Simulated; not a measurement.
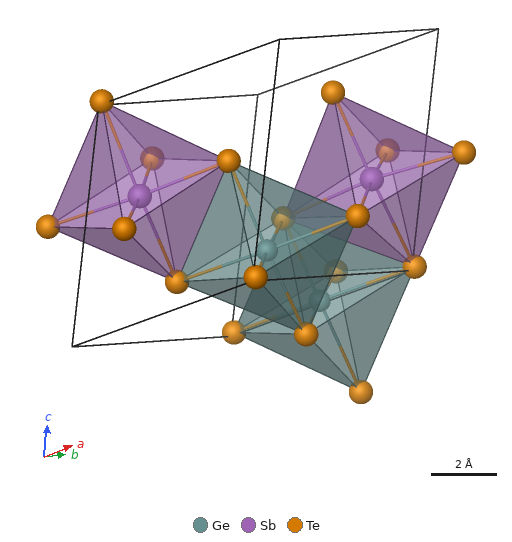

Figure 1. The input geometry (polyhedral view of the cell of the calculation, set on other vectors, seen at an oblique angle; polyhedra are completed across the faces of the cell).

## Single-point calculation of Ge2Sb2Te5

Ge2Sb2Te5 (9 atoms in the cell), computed with DFT PBE, scalar-relativistic, plane waves, PAW, no spin polarisation.

The structure derives from a Materials Project entry. Figures and captions count atoms from 1; the log counts them from 0 in places.

**Input file**
```yaml
crystal:
  lattice:
    - [0.0, -6.132012, 0.0]
    - [-6.839136, -3.066006, 0.0]
    - [-0.008159, -3.066006, -6.847609]
  atoms:
    - { symbol: Ge, position: [0.497343, 0.016358, 0.988956] }
    - { symbol: Ge, position: [0.284287, 0.619256, 0.81217] }
    - { symbol: Sb, position: [0.11187, 0.193612, 0.582648] }
    - { symbol: Sb, position: [0.901708, 0.784457, 0.412127] }
    - { symbol: Te, position: [0.399959, 0.7972, 0.402882] }
    - { symbol: Te, position: [0.206519, 0.396765, 0.190197] }
    - { symbol: Te, position: [0.0341560115, 0.9745338195, 0.982832722] }
    - { symbol: Te, position: [0.795288, 0.605536, 0.803888] }
    - { symbol: Te, position: [0.594702, 0.197029, 0.613567] }
basis:
  ecutwfc: 500
  fft_grid_basis: typed
kpoints:
  mp_grid: { grid: [6, 6, 6] }
hamiltonian:
  xc: pbe
  pseudopotentials: { kind: paw }
scf:
  occupations: { method: gaussian, width: 0.05 }
output:
  forces: true
  stress: true
  eigenvalues: true
  bader: true
  write_density: true
  volumetric_format: npy
```

Command:
```bash
dft run input.yaml --threads 2 --pin off --max-ram 4096MiB --backend cpu --events-out ev --progress --plain --runs-dir out
```

**The program's output**
```
Engine: dft, aarch64-unknown-linux-gnu
Pseudopotentials: kind: paw
Pseudopotential: Ge, paw, valence charge 14, recommended cutoff 420 eV (normal), Ge.paw
Pseudopotential: Sb, paw, valence charge 15, recommended cutoff 420 eV (normal), Sb.paw
Pseudopotential: Te, paw, valence charge 16, recommended cutoff 420 eV (normal), Te.paw
Functional definition: PBE
  parameter kappa = 0.804
  parameter beta = 0.06672455060314922
  exchange = pbe_x(kappa = kappa, mu = beta*pi^2/3)
  correlation = pbe_c(beta = beta)
Crystal: 9 atoms, lattice volume = 287.173 Å³
Basis set: ecut = 500 eV, 7303 PW (Γ), exchange–correlation on 90×120×120 points (8 copies of the dense FFT grid, shifted against one another)
Bands: 83, of which v1, the nominal top of the filled ones, is band 69 counted from 1 (68 counted from 0)
Symmetry: 1 space group operations
Space group: P1 (ITA 1), of the structure as read, at distance tolerance 6.6e-5 Å
k-points: 112 of 216 (time reversal used)
Non-local potential: Ge, projectors of the file, l = 0: 2, l = 1: 2, l = 2: 3, l = 3: 1
Non-local potential: Sb, projectors of the file, l = 0: 2, l = 1: 2, l = 2: 2, l = 3: 2
Non-local potential: Te, projectors of the file, l = 0: 2, l = 1: 2, l = 2: 2, l = 3: 2
PAW form: soft (Blöchl's): semilocal exchange-correlation on the pseudo side does not see the compensation charge
PAW one-centre angular grid: Ge, 590 points (default); XC on 64 Gauss nodes
PAW one-centre angular grid: Sb, 590 points (default); XC on 64 Gauss nodes
PAW one-centre angular grid: Te, 590 points (default); XC on 64 Gauss nodes
Initial density: superposition of atomic densities (neutral atoms: chi_scale 0, normalization atom), corrected by the library's trained network
Initial wavefunctions: pseudopotential atomic-orbital guess
Functional: x = pbe(κ = 0.804, μ = 0.2195149727645171), c = pbe(β = 0.06672455060314922)
SCF iter   1: F=—  HF=-56459.258722 eV  |F-HF|=—  |Δ(HF+E_count)|=         —  Δρ=1.79e-3  dr2=3.20e-2  ethr=1.77e-3  ⟨swp⟩=6.5  Hψ=35484  notcnv=0  defer=106
preconditioner: auto → Resta (q_TF=auto, 2.415 Å⁻¹)  ε∞=4.4  [insulator: Δε(μ)=0.049 eV  Ē_g=8.223 eV  σ=0.050 eV  W_gap=0.51  n_scr=62 (ndim 8)  ℏωp=15.2 eV  f_vac=0.057  D(μ)=0.28/eV (n_scr^D=0)  ε∞_Penn≈4.4]
SCF iter   2: F=—  HF=-56459.248745 eV  |F-HF|=—  |Δ(HF+E_count)|=   9.98e-3  Δρ=7.83e-4  dr2=2.77e-3  ethr=2.32e-5  ⟨swp⟩=2.0  Hψ=13643  notcnv=0  defer=557
preconditioner: auto → Kerker (q_TF=auto, 2.415 Å⁻¹)  [metal: Δε(μ)=0.018 eV  Ē_g=8.220 eV  σ=0.050 eV  W_gap=0.20  n_scr=62 (ndim 8)  ℏωp=15.2 eV  f_vac=0.057  D(μ)=0.40/eV (n_scr^D=0)]
SCF iter   3: F=—  HF=-56459.248770 eV  |F-HF|=—  |Δ(HF+E_count)|=   2.49e-5  Δρ=3.49e-4  dr2=4.87e-4  ethr=2.00e-6  ⟨swp⟩=2.0  Hψ=11933  notcnv=0  defer=557
SCF iter   4: F=—  HF=-56459.248841 eV  |F-HF|=—  |Δ(HF+E_count)|=   7.11e-5  Δρ=1.28e-4  dr2=9.17e-5  ethr=3.53e-7  ⟨swp⟩=2.0  Hψ=12255  notcnv=0  defer=557
SCF iter   5: F=—  HF=-56459.248742 eV  |F-HF|=—  |Δ(HF+E_count)|=   9.81e-5  Δρ=4.94e-5  dr2=1.26e-5  ethr=6.64e-8  ⟨swp⟩=2.0  Hψ=12254  notcnv=0  defer=557
SCF iter   6: F=—  HF=-56459.248741 eV  |F-HF|=—  |Δ(HF+E_count)|=   1.94e-6  Δρ=2.62e-5  dr2=4.04e-6  ethr=9.15e-9  ⟨swp⟩=2.0  Hψ=12257  notcnv=0  defer=557
SCF iter   7: F=—  HF=-56459.248741 eV  |F-HF|=—  |Δ(HF+E_count)|=   9.39e-7  Δρ=8.14e-6  dr2=7.12e-7  ethr=2.93e-9  ⟨swp⟩=2.0  Hψ=12242  notcnv=0  defer=557
SCF iter   8: F=—  HF=-56459.248742 eV  |F-HF|=—  |Δ(HF+E_count)|=   1.91e-7  Δρ=4.08e-6  dr2=1.96e-7  ethr=5.16e-10  ⟨swp⟩=2.0  Hψ=10137  notcnv=0  defer=557
SCF iter   9: F=-56459.248742 eV  HF=-56459.248742 eV  |F-HF|=1.02e-8  |Δ(HF+E_count)|=   9.35e-8  Δρ=1.97e-6  dr2=3.55e-8  ethr=7.25e-11  ⟨swp⟩=11.9  Hψ=46802  notcnv=0
SCF 1 converged in 9 iterations: F = -56459.248742 eV  dr2 = 3.55e-8
  greatest PAW one-centre occupation: 0.998 electrons in one spin orbital (limit 2), on the Ge atom at site 1 (counted from 0), in its partial waves of l = 2
```

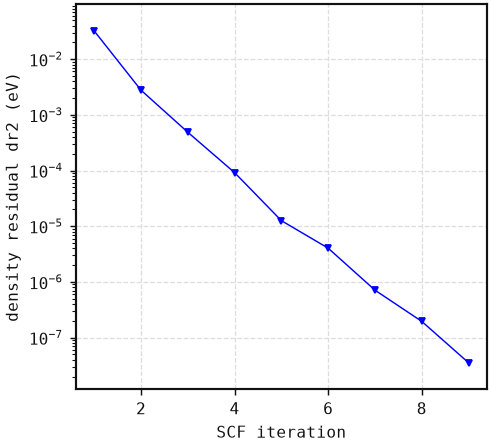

Figure 2. Convergence of the self-consistent field: density residual dr2 against the SCF iteration. The residual falls at every step.

```
SCF converged after 9 iterations
Free energy (F): -56459.248742 eV
Harris-Foulkes:  -56459.248742 eV  (|F-HF|=1.02e-8)
Internal energy: -56459.248197 eV  (E = F + TS)
E sigma→0 (E₀):  -56459.248469 eV
Entropy (-TS):   -0.000545 eV (-0.061 meV/atom)
Fermi energy:    8.086832 eV
--- Per-component energies (eV) ---
  E_band       = -2037.018013
  E_kinetic    = 1530.473213
  E_local      = -15229.794447  (includes V_loc(G=0)·N_el)
  E_nonlocal   = -0.672797
  E_hartree    = 7996.797290
  E_xc         = -1046.914498
  E_vxc        = -838.305107  (∫ρ·V_xc dr)
  E_paw        = -36489.977016  (= ΣΔE_a)
  E_vpaw       = -3492.324640  (= ΣTr[D̂ρ^β])
  E_aug_tail   = -0.000159  (compensation charges beyond the density's cutoff)
  E_ewald      = -13219.159783
  E_smearing   = -0.000545  (= −TS)
  E_closure    = 0.000000  (closes the sum)
  Σ components = -56459.248742   (vs F -56459.248742, Δ=0.00e0)
--- Forces (eV/Å), atoms counted from 1 ---
  atom   1  Ge    -0.03919804     0.04368876     0.04365508
  atom   2  Ge     0.22410213    -0.00670978     0.16324983
  atom   3  Sb    -0.10328800     0.02361624     0.14886826
  atom   4  Sb     0.01817401     0.04344227    -0.12129829
  atom   5  Te     0.12210237    -0.06116910     0.06070344
  atom   6  Te     0.11365354    -0.01148133    -0.02986903
  atom   7  Te    -0.52059472     0.04598480    -0.38035183
  atom   8  Te     0.10987588    -0.04270293     0.01835608
  atom   9  Te     0.07517272    -0.03466927     0.09668115
  max |Σ_I F_I| component: 5.30e-6 eV/Å
--- Stress (GPa, compression-positive) ---
        0.992695      -0.081030       0.298355
       -0.081030      -0.526824      -0.063612
        0.298355      -0.063612       0.380572
  P = ⅓ Tr σ = 0.2821 GPa (2.821 kbar)
--- Band table (eV; the first three rows and the last of 112) ---
  k-point 0: bands = ["-28.6594", "-28.6433", "-28.6190", "-28.6040", "-28.5887", "-28.5667", "-28.5654", "-28.5621", "-28.5102", "-28.5096", "-28.5086", "-28.5048", "-28.4954", "-28.4833", "-28.4827", "-28.4513", "-28.4479", "-28.4329", "-28.4287", "-28.4229", "-28.2439", "-28.2395", "-28.0846", "-28.0812", "-28.0350", "-21.3379", "-21.3334", "-21.3334", "-21.3263", "-21.3250", "-21.3225", "-21.3182", "-21.3169", "-21.3137", "-21.3120", "-16.5700", "-16.5630", "-16.5575", "-16.5532", "-16.5476", "-16.5216", "-16.5165", "-16.4932", "-16.4927", "-16.4884", "-4.6504", "-2.8298", "-2.7860", "-2.5857", "-2.3396", "-0.9626", "-0.4120", "0.1326", "2.2895", "3.3276", "3.7434", "3.7979", "3.8131", "4.1387", "4.4814", "4.6234", "5.4935", "6.3981", "6.5207", "6.6242", "7.2118", "7.5353", "7.6268", "7.6745", "9.1255", "9.4019", "10.4435", "10.6633", "11.4389", "11.8945", "12.0487", "12.2304", "12.6837", "12.7265", "12.9575", "12.9954", "13.1707", "13.3136"]
  k-point 1: bands = ["-28.6594", "-28.6433", "-28.6190", "-28.6040", "-28.5887", "-28.5667", "-28.5654", "-28.5621", "-28.5102", "-28.5096", "-28.5086", "-28.5048", "-28.4954", "-28.4833", "-28.4827", "-28.4513", "-28.4479", "-28.4329", "-28.4287", "-28.4229", "-28.2439", "-28.2395", "-28.0846", "-28.0812", "-28.0350", "-21.3379", "-21.3334", "-21.3334", "-21.3263", "-21.3250", "-21.3225", "-21.3182", "-21.3169", "-21.3137", "-21.3120", "-16.5700", "-16.5630", "-16.5575", "-16.5532", "-16.5476", "-16.5216", "-16.5165", "-16.4932", "-16.4927", "-16.4884", "-4.5895", "-3.0683", "-2.7669", "-2.5663", "-2.3256", "-0.9183", "-0.2583", "0.2212", "2.1662", "3.2396", "3.4258", "3.6611", "3.7778", "4.2939", "4.8769", "5.0886", "5.5362", "6.0295", "6.4482", "6.6738", "6.9878", "7.4763", "7.6072", "7.7219", "9.2127", "9.6631", "10.3826", "10.6785", "11.2430", "11.3805", "11.6080", "12.1453", "12.6024", "12.7283", "12.8064", "13.0959", "13.1391", "13.5783"]
  k-point 2: bands = ["-28.6594", "-28.6433", "-28.6190", "-28.6040", "-28.5887", "-28.5667", "-28.5654", "-28.5621", "-28.5102", "-28.5096", "-28.5086", "-28.5048", "-28.4954", "-28.4833", "-28.4827", "-28.4513", "-28.4479", "-28.4329", "-28.4287", "-28.4229", "-28.2439", "-28.2395", "-28.0846", "-28.0812", "-28.0350", "-21.3379", "-21.3334", "-21.3334", "-21.3263", "-21.3250", "-21.3225", "-21.3182", "-21.3169", "-21.3137", "-21.3120", "-16.5700", "-16.5630", "-16.5575", "-16.5532", "-16.5476", "-16.5216", "-16.5165", "-16.4932", "-16.4927", "-16.4884", "-4.4262", "-3.4577", "-2.7446", "-2.5593", "-2.3510", "-0.8363", "0.0195", "0.4728", "1.7958", "3.0918", "3.1157", "3.7247", "3.8231", "4.5821", "5.0478", "5.5520", "5.6170", "5.7834", "6.3869", "6.5097", "7.0536", "7.3578", "7.4387", "7.8279", "9.3151", "9.5411", "10.1349", "10.4428", "11.0022", "11.0910", "11.6169", "11.7432", "12.4408", "12.5720", "12.9712", "13.1342", "13.2071", "13.5471"]
  k-point 111: bands = ["-28.6590", "-28.6432", "-28.6189", "-28.6036", "-28.5887", "-28.5667", "-28.5654", "-28.5621", "-28.5101", "-28.5096", "-28.5086", "-28.5048", "-28.4954", "-28.4833", "-28.4826", "-28.4512", "-28.4479", "-28.4329", "-28.4287", "-28.4229", "-28.2439", "-28.2395", "-28.0846", "-28.0812", "-28.0350", "-21.3385", "-21.3343", "-21.3331", "-21.3267", "-21.3250", "-21.3227", "-21.3183", "-21.3169", "-21.3136", "-21.3119", "-16.5701", "-16.5631", "-16.5575", "-16.5533", "-16.5476", "-16.5217", "-16.5166", "-16.4932", "-16.4928", "-16.4884", "-3.7505", "-3.4889", "-2.9068", "-2.8194", "-2.4884", "-1.3838", "-0.6199", "0.1801", "0.7343", "3.8100", "4.4249", "4.4731", "4.8044", "5.2066", "6.0048", "6.0825", "6.2623", "6.4451", "7.0324", "7.0737", "7.2640", "7.3462", "7.4699", "8.0568", "8.1129", "8.6098", "8.7672", "9.1837", "9.3879", "9.6757", "9.9564", "11.3436", "11.5721", "11.6170", "11.9687", "12.9788", "13.1469", "13.5415"]
--- Bader charges: 9 sites ---
  site symbol  charge [e]  shift [e]
     0     Ge      0.4234     0.0000
     1     Ge      0.4076     0.0002
     2     Sb      0.5499     0.0000
     3     Sb      0.5366     0.0000
     4     Te     -0.3550     0.0000
     5     Te     -0.4344     0.0000
     6     Te     -0.3981     0.0002
     7     Te     -0.3650     0.0000
     8     Te     -0.3651     0.0000
  estimated error of the sums over rays = 3.7e-4 e
```

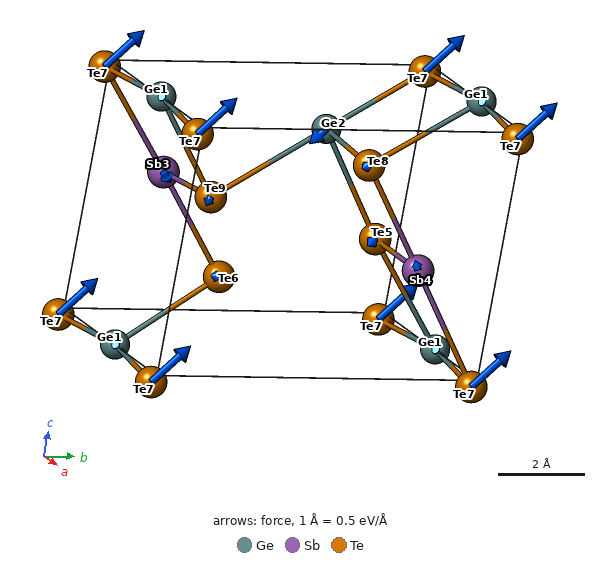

Figure 3. Forces on the atoms as blue arrows (ball-and-stick view of the cell of the calculation, seen slightly off an axis; atoms are numbered from 1 in the order of the input). The largest act on Te7 (0.65 eV/Å); Ge2 (0.28 eV/Å). The geometry is not a stationary point of this energy.

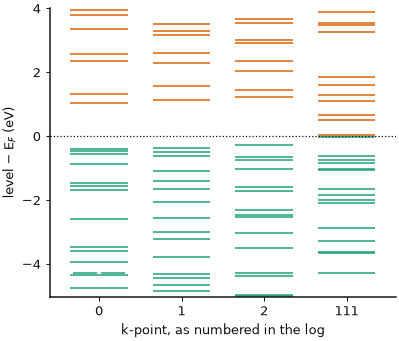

Figure 4. Kohn–Sham levels near the Fermi level (dotted) at the few k-points that the log prints; levels within 0.02 eV of each other stand side by side. Among these points the highest filled and lowest empty levels are 0.06 eV apart; the gap on the full mesh, 0.02 eV, has an edge at a point that isn't printed.

**Summary**

```csv
quantity,value
outcome,converged
space group (tolerance 0.01 Å),P1 (1)
electrons treated,138
free energy,−56459.2487 eV
Fermi energy,8.087 eV
gap on the k-point mesh,0.02 eV
pressure,0.28 GPa
largest force (length of the vector),0.646 eV/Å
hardware,"2 threads of Arm Neoverse V1, 24 GiB of memory available, shared host"
wall time,3.8 min (CPU time 7.5 min)
peak memory,2.3 GiB
```
